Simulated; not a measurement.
**MgHSe (doublet): one geometry, many settings**

What do other methods and options give for MgHSe (doublet) at this geometry, and how long do they take?

Program: an electronic-structure code, Gaussian basis. Level of theory: the settings change from run to run. These are calculated values, not measurements.

34 further runs of the same task are left out: 14 for a known fault of the program, 7 that didn't finish, 13 set aside as unsound or not needed. Runs told in other sessions of the task aren't counted.

## Step 1: The geometry

The geometry is a PBE0/def2-TZVP stationary point (not a proven minimum). No spin-orbit coupling is included. The filled d shell of Se may be among the frozen orbitals whatever the setting's name suggests.

3 atoms, charge 0, spin multiplicity 2.

Atoms are counted from 1 here; the program's logs count them from 0.

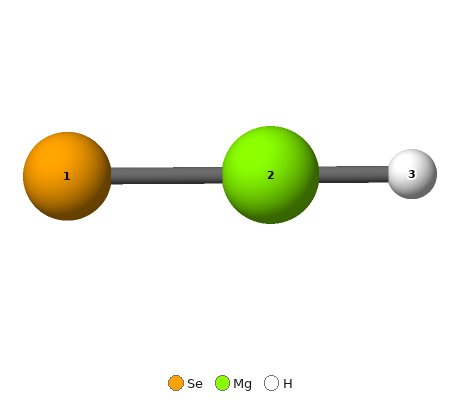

The geometry (selenium orange, magnesium green, hydrogen white); atoms are numbered from 1 in the order of the file.

## Step 2: MP2 on UHF/cc-pVDZ

Input file in.yaml:

```yaml
crystal:
  periodic: [false, false, false]
  atoms:
    - {symbol: Se, position_ang: [0.000000, 0.000000, 2.187600]}
    - {symbol: Mg, position_ang: [0.000000, 0.000000, -0.246500]}
    - {symbol: H, position_ang: [0.000000, 0.000000, -1.941100]}
basis:
  gaussian: {orbitals: cc-pVDZ}
magnetization: {spin_polarized: true, initial_magnetization: 1}
correlation: {method: mp2, electrons: outside_noble_gas}
scf: {lower_state_search: full}
```

The run is started by

```bash
> dft run in.yaml --threads 1 --pin off --events-out ev --progress --plain --max-ram 2393MiB
```

Log:

```text
Functional definition: HF
  name "HF"
  cite "Fock, Z. Phys. 61, 126 (1930) doi:10.1007/BF01340294"
  parent pbe
  exchange = exact_x
  correlation = 0
532 factors; integrals over basis functions are off by at most 9.5e-4 eV
mean field evaluation 1: about -70749.6184 eV, gradient 7.2e0 eV
mean field evaluation 2: about -70749.6524 eV, gradient 7.2e0 eV
mean field evaluation 4: about -70750.2923 eV, gradient 7.6e-1 eV
mean field evaluation 8: about -70750.2998 eV, gradient 8.3e-4 eV
mean field evaluation 16: about -70750.2998 eV, gradient 1.0e-4 eV
mean field evaluation 32: about -70750.2945 eV, gradient 4.0e-1 eV
mean field evaluation 64: about -70750.2969 eV, gradient 3.3e-1 eV
mean field evaluation 96: about -70750.2986 eV, gradient 1.5e-1 eV
mean field -70750.29977798 eV, -2600.0255605652 hartree, gradient 5.1e-6 eV, S^2 0.757060; 9 other end points of the search recorded, 0 dependent functions left out
19 core orbitals not correlated: weight in the atoms' cores, before any rotation towards them, 1.000 or more for the frozen orbitals, at most 0.000 for the correlated occupied ones
reference -70750.29977798 eV, -2600.0255605652 hartree; 5, 4 occupied and 26, 27 virtual orbitals, 532 factors
second order -3.30993714 eV of doubles, -0.00000000 eV of singles
Total energy: -70753.60971512 eV, -2600.1471985114 hartree
```

It took 3.7 s on 1 thread of Arm Neoverse N1, shared host.

From the report: ⟨S²⟩ of the determinant 0.757 (pure doublet: 0.75).

## Step 3: CASSCF(5,4)/cc-pVDZ

Input file in.yaml:

```yaml
crystal:
  periodic: [false, false, false]
  atoms:
    - {symbol: Se, position_ang: [0.000000, 0.000000, 2.187600]}
    - {symbol: Mg, position_ang: [0.000000, 0.000000, -0.246500]}
    - {symbol: H, position_ang: [0.000000, 0.000000, -1.941100]}
basis:
  gaussian: {orbitals: cc-pVDZ}
magnetization: {spin_polarized: false, initial_magnetization: 1}
correlation: {active_space: {window: {electrons: 5, orbitals: 4}}}
output: {forces: true}
```

Same command.

Log, shortened:

```text
Functional definition: HF
  name "HF"
  cite "Fock, Z. Phys. 61, 126 (1930) doi:10.1007/BF01340294"
  parent pbe
[...]
532 factors; integrals over basis functions are off by at most 9.5e-4 eV
[...]
mean field -70750.21138813 eV, -2600.0223122981 hartree, gradient 4.4e-6 eV, S^2 0.750000; 8 other end points of the search recorded, 0 dependent functions left out
reference -70750.21138813 eV, -2600.0223122981 hartree; 24, 23 occupied and 26, 27 virtual orbitals, 532 factors
state -70750.64378402 eV, -2600.0382025538 hartree
[...]
Total energy: -70750.64378402 eV, -2600.0382025538 hartree
Atom 0 at     0.000000     0.000000     2.187600 Å, force    -0.000000     0.000000     0.140858 eV/Å
Atom 1 at     0.000000     0.000000    -0.246500 Å, force     0.000000    -0.000000     0.133641 eV/Å
Atom 2 at     0.000000     0.000000    -1.941100 Å, force    -0.000000     0.000000    -0.274499 eV/Å
Dipole moment:     0.000000     0.000000    -0.317482 e Å
```

It took 8 s on 1 thread of Arm Neoverse N1, shared host.

From the report: 24 determinants; active occupations 2.00, 1.97, 1.00, 0.03.

## Step 4: CCSDT on UHF/STO-3G

Input file in.yaml:

```yaml
crystal:
  periodic: [false, false, false]
  atoms:
    - {symbol: Se, position_ang: [0.000000, 0.000000, 2.187600]}
    - {symbol: Mg, position_ang: [0.000000, 0.000000, -0.246500]}
    - {symbol: H, position_ang: [0.000000, 0.000000, -1.941100]}
basis:
  gaussian: {orbitals: STO-3G}
magnetization: {spin_polarized: true, initial_magnetization: 1}
correlation: {method: ccsdt, electrons: valence}
output: {forces: true}
```

Same command.

Log, shortened:

```text
Functional definition: HF
  name "HF"
  cite "Fock, Z. Phys. 61, 126 (1930) doi:10.1007/BF01340294"
  parent pbe
[...]
368 factors; integrals over basis functions are off by at most 1.7e-7 eV
[...]
mean field -69967.58645789 eV, -2571.2613765940 hartree, gradient 3.3e-6 eV, S^2 0.752899; 4 other end points of the search recorded, 0 dependent functions left out
determinant -69967.58645789 eV, -2571.2613765940 hartree, with singles and doubles -69968.90916244 eV, -2571.3099850897 hartree
determinant -69965.72002408 eV, -2571.1927864166 hartree, with singles and doubles -69967.00810606 eV, -2571.2401225564 hartree
10 core orbitals not correlated: weight in the atoms' cores, before any rotation towards them, 1.000 or more for the frozen orbitals, at most 0.000 for the correlated occupied ones
reference -69967.58645789 eV, -2571.2613765940 hartree; 14, 13 occupied and 4, 5 virtual orbitals, 368 factors
second order -1.06904269 eV of doubles, -0.00000000 eV of singles
cycle   1  -1.20124880 eV  change   -1.3e-1 eV  update   4.7e-2
[...]
cycle  16  -1.36080427 eV  change   -2.3e-7 eV  update   6.7e-7
[...]
Total energy: -69968.94726216 eV, -2571.3113852284 hartree
Atom 0 at     0.000000     0.000000     2.187600 Å, force    -0.000000    -0.000000    -1.805201 eV/Å
Atom 1 at     0.000000     0.000000    -0.246500 Å, force     0.000000    -0.000000    -0.451906 eV/Å
Atom 2 at     0.000000     0.000000    -1.941100 Å, force    -0.000000    -0.000000     2.257107 eV/Å
Dipole moment:    -0.000000    -0.000000    -0.566676 e Å
```

It took 16 s on 1 thread of Arm Neoverse N1, shared host.

From the report: ⟨S²⟩ of the determinant 0.753 (pure doublet: 0.75); correlation -1.3608 eV; T1 0.007; largest double amplitude 0.08.

## Step 5: CCSD on UHF/cc-pVDZ

Edit in.yaml of step 4 so:

```diff
@@ -7,5 +7,4 @@
 basis:
-  gaussian: {orbitals: STO-3G}
+  gaussian: {orbitals: cc-pVDZ}
 magnetization: {spin_polarized: true, initial_magnetization: 1}
-correlation: {method: ccsdt, electrons: valence}
-output: {forces: true}
+correlation: {method: ccsd, electrons: all}
```

The command is unchanged.

Log, shortened:

```text
Functional definition: HF
  name "HF"
  cite "Fock, Z. Phys. 61, 126 (1930) doi:10.1007/BF01340294"
  parent pbe
[...]
532 factors; integrals over basis functions are off by at most 9.5e-4 eV
[...]
mean field -70750.29977798 eV, -2600.0255605652 hartree, gradient 5.1e-6 eV, S^2 0.757060; 7 other end points of the search recorded, 0 dependent functions left out
determinant -70750.29977798 eV, -2600.0255605652 hartree, with singles and doubles -70754.97293146 eV, -2600.1972957881 hartree
determinant -70749.06225416 eV, -2599.9800824037 hartree, with singles and doubles -70753.78970530 eV, -2600.1538130288 hartree
reference -70750.29977798 eV, -2600.0255605652 hartree; 24, 23 occupied and 26, 27 virtual orbitals, 532 factors
second order -4.09249805 eV of doubles, -0.00000000 eV of singles
cycle   1  -4.67295623 eV  change    2.0e-4 eV  update   3.8e-4
[...]
cycle   4  -4.67297791 eV  change   -4.5e-6 eV  update   3.4e-5
Total energy: -70754.97275589 eV, -2600.1972893359 hartree
```

Wall time 16 s (1 thread of Arm Neoverse N1, shared host); peak memory 0.26 GiB.

From the report: ⟨S²⟩ of the determinant 0.757 (pure doublet: 0.75); correlation -4.6730 eV; T1 0.006; largest double amplitude 0.03.

## Step 6: CCSD(T)/pcseg-2

Edit in.yaml of step 5 so:

```diff
@@ -7,4 +7,6 @@
 basis:
-  gaussian: {orbitals: cc-pVDZ}
+  gaussian: {orbitals: pcseg-2, point_charges: [{charge: -1.00, position_ang: [4.448, 0.872, -0.777]}]}
 magnetization: {spin_polarized: true, initial_magnetization: 1}
-correlation: {method: ccsd, electrons: all}
+hamiltonian: {xc: {name: PBE0}}
+correlation: {method: ccsd_t, electrons: outside_noble_gas}
+output: {forces: true}
```

The command is unchanged.

Log, shortened:

```text
Functional definition: PBE0
  name "PBE0"
  cite "Adamo & Barone, J. Chem. Phys. 110, 6158 (1999) doi:10.1063/1.478522"
  cite "Perdew, Burke & Ernzerhof, Phys. Rev. Lett. 77, 3865 (1996) doi:10.1103/PhysRevLett.77.3865"
  parent pbe
[...]
532 factors; integrals over basis functions are off by at most 1.3e-3 eV
[...]
mean field -70801.12142225 eV, -2601.8932215440 hartree, gradient 2.3e-7 eV, S^2 0.753770; 4 other end points of the search recorded, 0 dependent functions left out
19 core orbitals not correlated: weight in the atoms' cores, before any rotation towards them, 1.000 or more for the frozen orbitals, at most 0.000 for the correlated occupied ones
reference -70751.58402731 eV, -2600.0727558575 hartree; 5, 4 occupied and 52, 53 virtual orbitals, 532 factors
second order -4.39091495 eV of doubles, -0.11123800 eV of singles
cycle   1  -4.97943676 eV  change   -4.8e-1 eV  update   5.2e-2
[...]
cycle  19  -5.15772203 eV  change    4.0e-9 eV  update   2.5e-8
perturbative correction -0.16322607 eV, -0.0059984475 hartree
[...]
Total energy: -70756.90497541 eV, -2600.2682970935 hartree
Atom 0 at     0.000000     0.000000     2.187600 Å, force    -0.181452    -0.035572     0.295623 eV/Å
Atom 1 at     0.000000     0.000000    -0.246500 Å, force     0.727272     0.142577    -0.314198 eV/Å
Atom 2 at     0.000000     0.000000    -1.941100 Å, force    -0.333845    -0.065448    -0.034598 eV/Å
Dipole moment:     0.188820     0.037017    -0.355568 e Å
```

It took 34 s on 1 thread of Arm Neoverse N1, shared host; peak memory 0.27 GiB.

From the report: ⟨S²⟩ of the determinant 0.754 (pure doublet: 0.75); correlation -5.3209 eV; T1 0.014; largest double amplitude 0.04. The orbitals are Kohn-Sham ones, so correlation energy and T1 don't compare with those on Hartree-Fock orbitals.

## Step 7: CCSD/cc-pVDZ

Input file in.yaml:

```yaml
crystal:
  periodic: [false, false, false]
  atoms:
    - {symbol: Se, position_ang: [0.000000, 0.000000, 2.187600]}
    - {symbol: Mg, position_ang: [0.000000, 0.000000, -0.246500]}
    - {symbol: H, position_ang: [0.000000, 0.000000, -1.941100]}
basis:
  gaussian: {orbitals: cc-pVDZ}
magnetization: {spin_polarized: true, initial_magnetization: 1}
hamiltonian: {xc: {name: PBE}}
correlation: {method: ccsd, electrons: valence, diis_vectors: 1}
accuracy: high
```

Same command.

Log, shortened:

```text
Functional definition: PBE
  name "PBE"
  cite "Perdew, Burke & Ernzerhof, Phys. Rev. Lett. 77, 3865 (1996) doi:10.1103/PhysRevLett.77.3865"
  parent pbe
[...]
959 factors; integrals over basis functions are off by at most 4.8e-9 eV
[...]
mean field -70795.93658994 eV, -2601.7026824709 hartree, gradient 4.8e-9 eV, S^2 0.752122; 6 other end points of the search recorded, 0 dependent functions left out
10 core orbitals not correlated: weight in the atoms' cores, before any rotation towards them, 1.000 or more for the frozen orbitals, at most 0.000 for the correlated occupied ones
reference -70749.80436181 eV, -2600.0073543567 hartree; 14, 13 occupied and 26, 27 virtual orbitals, 959 factors
second order -4.09355391 eV of doubles, -0.36917673 eV of singles
cycle   1  -4.73185764 eV  change   -2.8e-1 eV  update   5.3e-2
[...]
cycle  33  -4.89694702 eV  change   7.0e-10 eV  update   2.8e-9
Total energy: -70754.70130883 eV, -2600.1873138403 hartree
```

It took 30 s on 1 thread of Arm Neoverse N1, shared host.

From the report: ⟨S²⟩ of the determinant 0.752 (pure doublet: 0.75); correlation -4.8969 eV; T1 0.014; largest double amplitude 0.04. The orbitals are Kohn-Sham ones, so correlation energy and T1 don't compare with those on Hartree-Fock orbitals.

## Step 8: CCSDT(Q) on ROHF/cc-pVDZ

Input file in.yaml:

```yaml
crystal:
  periodic: [false, false, false]
  atoms:
    - {symbol: Se, position_ang: [0.000000, 0.000000, 2.187600]}
    - {symbol: Mg, position_ang: [0.000000, 0.000000, -0.246500]}
    - {symbol: H, position_ang: [0.000000, 0.000000, -1.941100]}
basis:
  gaussian: {orbitals: cc-pVDZ}
magnetization: {spin_polarized: false, initial_magnetization: 1}
correlation: {method: ccsdt_q, electrons: outside_noble_gas, diis_vectors: 1}
```

Launched as before.

Log, shortened:

```text
Functional definition: HF
  name "HF"
  cite "Fock, Z. Phys. 61, 126 (1930) doi:10.1007/BF01340294"
  parent pbe
[...]
936 factors; integrals over basis functions are off by at most 2.7e-7 eV
[...]
mean field -70750.21145159 eV, -2600.0223146303 hartree, gradient 5.2e-6 eV, S^2 0.750000; 8 other end points of the search recorded, 0 dependent functions left out
[...]
determinant -70750.21145159 eV, -2600.0223146303 hartree, with singles and doubles -70754.25562394 eV, -2600.1709352227 hartree
determinant -70748.95408182 eV, -2599.9761071435 hartree, with singles and doubles -70753.07009015 eV, -2600.1273676597 hartree
19 core orbitals not correlated: weight in the atoms' cores, before any rotation towards them, 1.000 or more for the frozen orbitals, at most 0.000 for the correlated occupied ones
reference -70750.21145159 eV, -2600.0223146303 hartree; 5, 4 occupied and 26, 27 virtual orbitals, 936 factors
second order -3.35079489 eV of doubles, -0.05798698 eV of singles
cycle   1  -3.87884816 eV  change   -4.7e-1 eV  update   5.9e-2
[...]
cycle  33  -4.13275060 eV  change    1.1e-7 eV  update   9.0e-7
perturbative correction -0.00580807 eV, -0.0002134427 hartree
Total energy: -70754.35001026 eV, -2600.1744038562 hartree
```

Run time: 22 s. Hardware: 1 thread of Arm Neoverse N1, shared host.

From the report: correlation -4.1386 eV; T1 0.017; largest double amplitude 0.04.

## Step 9: HF (UHF)/cc-pVDZ

Input file in.yaml:

```yaml
crystal:
  periodic: [false, false, false]
  atoms:
    - {symbol: Se, position_ang: [0.000000, 0.000000, 2.187600]}
    - {symbol: Mg, position_ang: [0.000000, 0.000000, -0.246500]}
    - {symbol: H, position_ang: [0.000000, 0.000000, -1.941100]}
basis:
  gaussian: {orbitals: cc-pVDZ, fitting: {mean_field: def2-universal-jkfit}}
magnetization: {spin_polarized: true, initial_magnetization: 1}
hamiltonian: {xc: hf}
output: {orbitals: {seedname: orbitals}}
```

Launched as before.

Log:

```text
Functional definition: HF
  name "HF"
  cite "Fock, Z. Phys. 61, 126 (1930) doi:10.1007/BF01340294"
  parent pbe
  exchange = exact_x
  correlation = 0
396 factors; integrals over basis functions are off by at most 4.7e-1 eV
mean field evaluation 1: about -70749.6662 eV, gradient 7.2e0 eV
mean field evaluation 2: about -70750.2383 eV, gradient 2.2e0 eV
mean field evaluation 4: about -70750.2997 eV, gradient 1.3e-1 eV
mean field evaluation 8: about -70747.5772 eV, gradient 1.2e1 eV
mean field evaluation 16: about -70749.1021 eV, gradient 5.2e-1 eV
mean field evaluation 32: about -70749.0580 eV, gradient 2.4e-1 eV
mean field -70750.30009139 eV, -2600.0255720826 hartree, gradient 1.2e-5 eV, S^2 0.757062; 3 other end points of the search recorded, 0 dependent functions left out
reference -70750.30009139 eV, -2600.0255720826 hartree; 24, 23 occupied and 26, 27 virtual orbitals, 396 factors
Total energy: -70750.30009139 eV, -2600.0255720826 hartree
```

Wall time 2.2 s (1 thread of Arm Neoverse N1, shared host).

From the report: ⟨S²⟩ of the determinant 0.757 (pure doublet: 0.75).

## Step 10: CCSD on ROHF/def2-SVPD

Input file in.yaml:

```yaml
crystal:
  periodic: [false, false, false]
  atoms:
    - {symbol: Se, position_ang: [0.000000, 0.000000, 2.187600]}
    - {symbol: Mg, position_ang: [0.000000, 0.000000, -0.246500]}
    - {symbol: H, position_ang: [0.000000, 0.000000, -1.941100]}
basis:
  gaussian: {orbitals: def2-SVPD}
magnetization: {spin_polarized: false, initial_magnetization: 1}
hamiltonian: {pseudopotentials: {relativity: none}}
correlation: {method: ccsd, electrons: outside_noble_gas}
accuracy: high
```

The command is unchanged.

Log, shortened:

```text
Functional definition: HF
  name "HF"
  cite "Fock, Z. Phys. 61, 126 (1930) doi:10.1007/BF01340294"
  parent pbe
[...]
1122 factors; integrals over basis functions are off by at most 4.8e-9 eV
[...]
mean field -70741.08292215 eV, -2599.6868473609 hartree, gradient 1.8e-8 eV, S^2 0.750000; 8 other end points of the search recorded, 0 dependent functions left out
[...]
determinant -70741.08292215 eV, -2599.6868473609 hartree, with singles and doubles -70745.37249878 eV, -2599.8444863942 hartree
determinant -70739.80714285 eV, -2599.6399633364 hartree, with singles and doubles -70744.19605071 eV, -2599.8012527253 hartree
19 core orbitals not correlated: weight in the atoms' cores, before any rotation towards them, 1.000 or more for the frozen orbitals, at most 0.000 for the correlated occupied ones
reference -70741.08292215 eV, -2599.6868473609 hartree; 5, 4 occupied and 46, 47 virtual orbitals, 1122 factors
second order -3.56373015 eV of doubles, -0.06162708 eV of singles
cycle   1  -4.26540395 eV  change   -1.4e-1 eV  update   1.9e-2
[...]
cycle  21  -4.27577734 eV  change   2.9e-10 eV  update  8.4e-10
Total energy: -70745.35869950 eV, -2599.8439792800 hartree
```

Run time: 15 s. Hardware: 1 thread of Arm Neoverse N1, shared host; peak memory 0.27 GiB.

From the report: correlation -4.2758 eV; T1 0.016; largest double amplitude 0.03.

## Step 11: All runs side by side

Where basis and cores are those of an earlier UCCSDT(Q)/cc-pVDZ run (-70754.3524 eV), and the records show the same count of frozen orbitals and kind of state, the miss against it is given; a blank cell means that this couldn't be shown.

```csv
level,correlated,functions,energy (eV),from UCCSDT(Q) (meV),time
MP2 on UHF/cc-pVDZ,outside noble gas,50,-70753.6097,742.7,3.7 s
"CASSCF(5,4)/cc-pVDZ",,50,-70750.6438,3708.6,8 s
CCSDT on UHF/STO-3G,valence,28,-69968.9473,,16 s
CCSD on UHF/cc-pVDZ,all,50,-70754.9728,,16 s
"CCSD(T)/pcseg-2 (beside a point charge, on PBE0 orbitals)",outside noble gas,76,-70756.9050,,34 s
CCSD/cc-pVDZ (on PBE orbitals),valence,50,-70754.7013,,30 s
CCSDT(Q) on ROHF/cc-pVDZ,outside noble gas,50,-70754.3500,2.4,22 s
HF (UHF)/cc-pVDZ,,50,-70750.3001,4052.3,2.2 s
CCSD on ROHF/def2-SVPD,outside noble gas,70,-70745.3587,,15 s
```

## Step 12: Summary of results

| quantity | value |
| --- | --- |
| runs | 9 |
| quickest | HF (UHF)/cc-pVDZ, 2.2 s |
| slowest | CCSD(T)/pcseg-2 (beside a point charge, on PBE0 orbitals), 34 s |

What this shows: Total energies in different bases, with other cores or another treatment of relativity can't be set against each other. «valence» and «outside noble gas» are the program's key words; the logs give how many orbitals each freezes, and for Ga to Kr the 3d shell needn't follow the word's plain sense. CCSD(T)/pcseg-2 (beside a point charge, on PBE0 orbitals) took 15 times as long as HF (UHF)/cc-pVDZ; the jobs differ in more than the method. Among the correlated runs with a miss given, it spans +2 to +743 meV. Hartree-Fock, CASSCF and CASCI lack dynamic correlation by design.
